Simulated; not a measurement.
# Cr on the Mg site in MgO: how the atoms around it move

Cr on the Mg site in MgO, a crystal with space group Fm3̄m: charge state +1, in a supercell of 54 atoms whose total spin moment was set to 1 μB. The atoms were relaxed with r²SCAN.

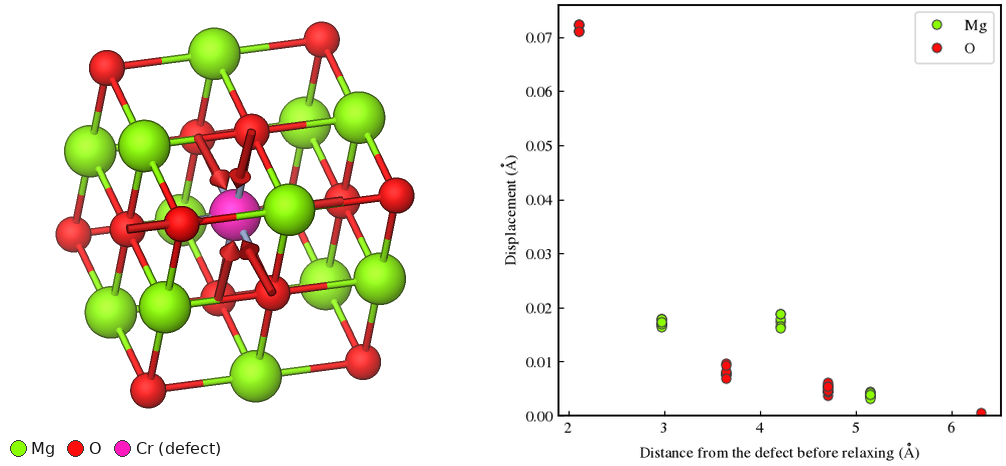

Left: the surroundings of the defect before relaxing, with arrows 21 times as long as the displacements. Right: how far each other atom moves.

The nearest neighbours of the Cr atom are six O. Their distance from it shrinks from 2.10 to 2.03 Å on average. The largest displacement of another atom is 0.07 Å; beyond 4.5 Å, half the shortest distance between a defect and its periodic image, no atom moves by more than 0.01 Å.

The run (relaxation of atoms, r2SCAN, spin-polarised, Mg26CrO27, 54 atoms, charge +1, k-mesh 1×1×1, cutoff 500 eV) took 7.1 min on 4 threads of Arm Neoverse V1, shared host.
